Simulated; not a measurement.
# AlBH₄O: one molecule under many settings, part 2 of 2

Gaussian basis; the settings change from run to run.

### 7 revPBE/def2-TZVPD

This run has multiplicity 3, atoms shaken by 0.08 Å, finite nuclei.

Input file in.yaml:

```yaml
crystal:
  periodic: [false, false, false]
  atoms:
    - {symbol: O, position_ang: [-1.329340, -0.742123, -0.717894]}
    - {symbol: B, position_ang: [-0.504901, 0.192971, -0.529279]}
    - {symbol: Al, position_ang: [0.965250, 0.129581, 1.018855]}
    - {symbol: H, position_ang: [-1.978837, -0.590747, -1.621157]}
    - {symbol: H, position_ang: [-0.186137, 0.994963, -1.536775]}
    - {symbol: H, position_ang: [0.599359, 0.782536, 2.302768]}
    - {symbol: H, position_ang: [2.239749, -0.801066, 0.961259]}
basis:
  gaussian: {orbitals: def2-TZVPD, nuclear_model: gaussian}
magnetization: {spin_polarized: true, initial_magnetization: 2}
hamiltonian: {xc: {name: revPBE}}
```

On the command line:

```bash
$ dft run in.yaml --threads 2 --pin off --events-out ev --progress --plain --max-ram 4352MiB
```

The program printed:

```text
Functional definition: revPBE
  name "revPBE"
  cite "Zhang & Yang, Phys. Rev. Lett. 80, 890 (1998) doi:10.1103/PhysRevLett.80.890"
  cite "Perdew, Burke & Ernzerhof, Phys. Rev. Lett. 77, 3865 (1996) doi:10.1103/PhysRevLett.77.3865"
  parameter kappa = 1.245
  parameter beta = 0.06672455060314922
  exchange = pbe_x(kappa = kappa, mu = beta*pi^2/3)
  correlation = pbe_c(beta = beta)
817 factors; their error is unknown
mean field evaluation 1: about -9372.3596 eV, gradient 4.4e1 eV
mean field evaluation 2: about -9279.4186 eV, gradient 1.2e2 eV
mean field evaluation 4: about -9378.3796 eV, gradient 1.8e1 eV
mean field evaluation 8: about -9380.5230 eV, gradient 9.5e-1 eV
mean field evaluation 16: about -9380.5227 eV, gradient 1.4e-2 eV
mean field evaluation 32: about -9380.5227 eV, gradient 2.3e-5 eV
mean field -9380.52273647 eV, -344.7278522187 hartree, gradient 4.1e-6 eV, S^2 2.005732; 5 other end points of the search recorded, 0 dependent functions left out
reference -9380.52281726 eV, -344.7278551874 hartree; 16, 14 occupied and 140, 142 virtual orbitals, 817 factors
Total energy: -9380.52281726 eV, -344.7278551874 hartree
```

Run time: 3 s. Hardware: 2 threads of AMD EPYC 9R45, shared host; peak memory 0.38 GiB.

⟨S²⟩ 2.006.

### 8 wB97X-V/aug-cc-pVTZ

Set apart from the defaults: charge +1, multiplicity 2, atoms shaken by 0.08 Å.

Input file in.yaml:

```yaml
crystal:
  periodic: [false, false, false]
  atoms:
    - {symbol: O, position_ang: [-1.502250, -0.741798, -0.668242]}
    - {symbol: B, position_ang: [-0.486499, 0.137649, -0.680559]}
    - {symbol: Al, position_ang: [1.115686, -0.031389, 1.234715]}
    - {symbol: H, position_ang: [-1.852528, -0.615185, -1.562674]}
    - {symbol: H, position_ang: [-0.361128, 0.889539, -1.545784]}
    - {symbol: H, position_ang: [0.760780, 0.798226, 2.320384]}
    - {symbol: H, position_ang: [2.322860, -0.874586, 1.084160]}
basis:
  gaussian: {orbitals: aug-cc-pVTZ}
total_charge: 1
magnetization: {spin_polarized: true, initial_magnetization: 1}
hamiltonian: {xc: {name: wB97X-V}}
output: {forces: true}
```

Same command.

The program printed:

```text
Functional definition: wB97X-V
  name "wB97X-V"
  cite "Mardirossian & Head-Gordon, Phys. Chem. Chem. Phys. 16, 9904 (2014) doi:10.1039/C3CP54374A"
  cite "Becke, J. Chem. Phys. 107, 8554 (1997) doi:10.1063/1.475007"
  cite "Vydrov & Van Voorhis, J. Chem. Phys. 133, 244103 (2010) doi:10.1063/1.3521275"
  parameter omega = 0.3/bohr
  parameter cx = 0.167
  parameter cx1 = 0.603
  parameter cx2 = 1.194
  parameter css0 = 0.556
  parameter css1 = -0.257
  parameter cos0 = 1.219
  parameter cos1 = -1.850
  parameter b = 6.0
  parameter c = 0.01
  exchange = spin_sum(e_x_unif_sr(omega)*poly(b97_u_x, 1 - cx, cx1, cx2)) + cx*exact_x_sr(omega) + exact_x_lr(omega)
  correlation = spin_sum(e_c_pw_same_spin*poly(b97_u_same, css0, css1))
      + integral(e_c_pw_opposite_spin*poly(b97_u_opposite, cos0, cos1)) + vv10(b, c)
1062 factors; their error is unknown
430 factors; integrals over basis functions are off by at most 3.5e-5 eV
mean field evaluation 1: about -9365.3470 eV, gradient 5.5e1 eV
mean field evaluation 2: about -9355.8192 eV, gradient 7.4e1 eV
mean field evaluation 4: about -9375.3300 eV, gradient 1.3e0 eV
mean field evaluation 8: about -9375.3518 eV, gradient 5.6e-2 eV
mean field evaluation 16: about -9375.3494 eV, gradient 4.0e-4 eV
mean field -9375.34938232 eV, -344.5377349603 hartree, gradient 6.5e-5 eV, S^2 0.753367; 0 other end points of the search recorded, 0 dependent functions left out
the calculation of the forces begins
reference -9375.34938016 eV, -344.5377348808 hartree; 15, 14 occupied and 219, 220 virtual orbitals, 1062 factors
Total energy: -9375.34938016 eV, -344.5377348808 hartree
Atom 0 at    -1.502250    -0.741798    -0.668242 Å, force     1.978660     1.321935     0.159350 eV/Å
Atom 1 at    -0.486499     0.137649    -0.680559 Å, force    -1.907604    -1.973460     0.627929 eV/Å
Atom 2 at     1.115686    -0.031389     1.234715 Å, force     0.151670    -0.851493    -1.573743 eV/Å
Atom 3 at    -1.852528    -0.615185    -1.562674 Å, force    -0.909370    -0.593419    -0.148648 eV/Å
Atom 4 at    -0.361128     0.889539    -1.545784 Å, force     0.972319     1.170759    -0.502725 eV/Å
Atom 5 at     0.760780     0.798226     2.320384 Å, force    -1.278703     1.953102     2.115958 eV/Å
Atom 6 at     2.322860    -0.874586     1.084160 Å, force     0.993027    -1.027424    -0.678121 eV/Å
Dipole moment:     0.135562     0.234841    -0.263716 e Å
```

Run time: 7 s. Hardware: 2 threads of AMD EPYC 9R45, shared host; peak memory 0.89 GiB.

Largest force 3.151 eV/Å, ⟨S²⟩ 0.753.

### 9 SPW92/aug-cc-pVDZ

Options: charge -1, multiplicity 2, density fitting with cc-pVTZ-jkfit, a point charge of 1.00 e beside it.

Input file in.yaml:

```yaml
crystal:
  periodic: [false, false, false]
  atoms:
    - {symbol: O, position_ang: [-1.409192, -0.698769, -0.711813]}
    - {symbol: B, position_ang: [-0.371868, 0.174097, -0.635478]}
    - {symbol: Al, position_ang: [0.997630, 0.029291, 1.011994]}
    - {symbol: H, position_ang: [-1.973427, -0.564400, -1.479691]}
    - {symbol: H, position_ang: [-0.274880, 1.000488, -1.516933]}
    - {symbol: H, position_ang: [0.769137, 0.844329, 2.364297]}
    - {symbol: H, position_ang: [2.323799, -0.853035, 0.921925]}
basis:
  gaussian: {orbitals: aug-cc-pVDZ, fitting: {mean_field: cc-pVTZ-jkfit}, point_charges: [{charge: 1.00, position_ang: [6.259, 0.481, 0.952]}]}
total_charge: -1
magnetization: {spin_polarized: true, initial_magnetization: 1}
hamiltonian: {xc: {name: SPW92}}
```

The command is unchanged.

The program printed:

```text
Functional definition: SPW92
  name "SPW92"
  cite "Dirac, Proc. Camb. Phil. Soc. 26, 376 (1930) doi:10.1017/S0305004100016108"
  cite "Slater, Phys. Rev. 81, 385 (1951) doi:10.1103/PhysRev.81.385"
  cite "Perdew & Wang, Phys. Rev. B 45, 13244 (1992) doi:10.1103/PhysRevB.45.13244"
  exchange = slater_x
  correlation = pw_c
399 factors; integrals over basis functions are off by at most 3.3e-1 eV
mean field evaluation 1: about -9335.0960 eV, gradient 1.7e1 eV
mean field evaluation 2: about -9334.7710 eV, gradient 2.2e1 eV
mean field evaluation 4: about -9337.9064 eV, gradient 1.5e0 eV
mean field evaluation 8: about -9337.9186 eV, gradient 3.3e-2 eV
mean field evaluation 16: about -9335.8090 eV, gradient 6.3e0 eV
mean field -9337.91858830 eV, -343.1621786516 hartree, gradient 5.7e-5 eV, S^2 0.750045; 2 other end points of the search recorded, 0 dependent functions left out
reference -9337.91864757 eV, -343.1621808297 hartree; 16, 15 occupied and 93, 94 virtual orbitals, 399 factors
Total energy: -9337.91864757 eV, -343.1621808297 hartree
```

Run time: 0.45 s. Hardware: 2 threads of AMD EPYC 9R45, shared host.

⟨S²⟩ 0.750.

### 10 wB97M-V/ANO-RCC-VTZP

Set apart from the defaults: finite nuclei, the search for lower states set to off.

in.yaml: that of step 9 with these lines changed.

```diff
@@ -11,5 +11,5 @@
 basis:
-  gaussian: {orbitals: aug-cc-pVDZ, fitting: {mean_field: cc-pVTZ-jkfit}, point_charges: [{charge: 1.00, position_ang: [6.259, 0.481, 0.952]}]}
-total_charge: -1
-magnetization: {spin_polarized: true, initial_magnetization: 1}
-hamiltonian: {xc: {name: SPW92}}
+  gaussian: {orbitals: ANO-RCC-VTZP, nuclear_model: gaussian}
+hamiltonian: {xc: {name: wB97M-V}}
+scf: {lower_state_search: off}
+output: {forces: true}
```

Same command.

The program printed:

```text
Functional definition: wB97M-V
  name "wB97M-V"
  cite "Mardirossian & Head-Gordon, J. Chem. Phys. 144, 214110 (2016) doi:10.1063/1.4952647"
  cite "Becke, J. Chem. Phys. 107, 8554 (1997) doi:10.1063/1.475007"
  cite "Vydrov & Van Voorhis, J. Chem. Phys. 133, 244103 (2010) doi:10.1063/1.3521275"
  # Of w^i u^j: cxij and so on, Table III.
  parameter omega = 0.3/bohr
  parameter cx = 0.15
  parameter cx01 = 1.007
  parameter cx10 = 0.259
  parameter css00 = 0.443
  parameter css04 = -1.437
  parameter css10 = -4.535
  parameter css20 = -3.390
  parameter css43 = 4.278
  parameter cos00 = 1.000
  parameter cos10 = 1.358
  parameter cos20 = 2.924
  parameter cos21 = -8.812
  parameter cos60 = -1.390
  parameter cos61 = 9.142
  parameter b = 6.0
  parameter c = 0.01
  gx(w, u) = 1 - cx + cx01*u + cx10*w
  gss(w, u) = css00 + css04*u^4 + css10*w + css20*w^2 + css43*w^4*u^3
  gos(w, u) = cos00 + cos10*w + (cos20 + cos21*u)*w^2 + (cos60 + cos61*u)*w^6
  exchange = spin_sum(e_x_unif_sr(omega)*gx(b97_w, b97_u_x)) + cx*exact_x_sr(omega) + exact_x_lr(omega)
  correlation = spin_sum(e_c_pw_mod_same_spin*gss(b97_w, b97_u_same))
      + integral(e_c_pw_mod_opposite_spin*gos(b97_w_opposite, b97_u_opposite)) + vv10(b, c)
these checks for a lower state are left out or cut short: stability, starts, cluster_reference, orbital_swaps, neighbouring_geometries, increment
1099 factors; their error is unknown
287 factors; integrals over basis functions are off by at most 1.3e-5 eV
mean field evaluation 1: about -9395.3795 eV, gradient 4.3e1 eV
mean field evaluation 2: about -9394.5947 eV, gradient 5.1e1 eV
mean field evaluation 4: about -9398.6696 eV, gradient 9.6e-1 eV
mean field evaluation 8: about -9398.6642 eV, gradient 2.5e-1 eV
mean field evaluation 16: about -9398.6643 eV, gradient 4.2e-4 eV
mean field -9398.66430930 eV, -345.3945427233 hartree, gradient 3.1e-6 eV, S^2 0.000000; 0 other end points of the search recorded, 0 dependent functions left out
the calculation of the forces begins
reference -9398.66438515 eV, -345.3945455107 hartree; 15, 15 occupied and 135, 135 virtual orbitals, 1099 factors
Total energy: -9398.66438515 eV, -345.3945455107 hartree
Relativity: scalar
Atom 0 at    -1.409192    -0.698769    -0.711813 Å, force    -0.125010    -0.063803    -0.058059 eV/Å
Atom 1 at    -0.371868     0.174097    -0.635478 Å, force     0.214488     0.193882    -0.001249 eV/Å
Atom 2 at     0.997630     0.029291     1.011994 Å, force     0.040378    -0.004084     0.048068 eV/Å
Atom 3 at    -1.973427    -0.564400    -1.479691 Å, force     0.027197    -0.010673     0.041480 eV/Å
Atom 4 at    -0.274880     1.000488    -1.516933 Å, force    -0.037009    -0.119705     0.103902 eV/Å
Atom 5 at     0.769137     0.844329     2.364297 Å, force     0.021920    -0.086977    -0.142981 eV/Å
Atom 6 at     2.323799    -0.853035     0.921925 Å, force    -0.141964     0.091360     0.008839 eV/Å
Dipole moment:    -0.261848     0.053322    -0.345466 e Å
Checks for a lower state left out: stability, starts, cluster_reference, orbital_swaps, neighbouring_geometries, increment
```

Wall time 4.1 s (2 threads of AMD EPYC 9R45, shared host); peak memory 0.42 GiB.

Largest force 0.289 eV/Å, dipole 2.10 D.

### 11 The runs in one table

```
               level  charge  multiplicity               geometry  functions  energy (eV)    time
     PBE/aug-cc-pVTZ       0             1                relaxed        234    -9379.428   1.1 s
     revPBE/def2-SVP       0             1                relaxed         66    -9378.962     1 s
    BLYP/aug-pcseg-2       0             1                 shaken        234    -9381.752   8.5 s
     r2SCANh/cc-pVTZ       0             3                relaxed        150    -9380.731   5.5 s
       wB97/def2-SVP       0             1                relaxed         66    -9380.239   0.7 s
   revPBE/def2-TZVPD       0             3                 shaken        156    -9380.523     3 s
 wB97X-V/aug-cc-pVTZ       1             2                 shaken        234    -9375.349     7 s
   SPW92/aug-cc-pVDZ      -1             2  relaxed, point charge        109    -9337.919  0.45 s
wB97M-V/ANO-RCC-VTZP       0             1                relaxed        150    -9398.664   4.1 s
```

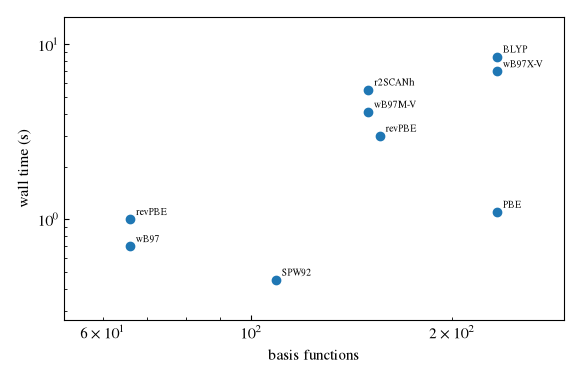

Wall time against the number of basis functions (shared host).

### 12 What came out

This closing draws on all 2 parts.

| quantity | value |
| --- | --- |
| runs | 9 |
| quickest | SPW92/aug-cc-pVDZ, 0.45 s |
| slowest | BLYP/aug-pcseg-2, 8.5 s |
| spread of total energies, same state and geometry | 19.7 eV |
| dipole, same state and geometry | 2.10 to 2.32 D |

**Reading.** Run time spans a factor of 19, from SPW92/aug-cc-pVDZ to BLYP/aug-pcseg-2. The jobs differ in tasks and options as well as level. The totals spread over 20 eV; they can't be compared across methods or bases. Some of these runs are scalar-relativistic and others not, which shifts the totals of all-electron atoms past neon by eV; core potentials, where a basis has them, take the core out of the total altogether. At the PBE0-D4/def2-TZVP geometry and in the same state, runs without warnings or point charges leave forces up to 0.84 eV/Å (revPBE/def2-SVP), against 28.8 eV/Å where the atoms were moved.
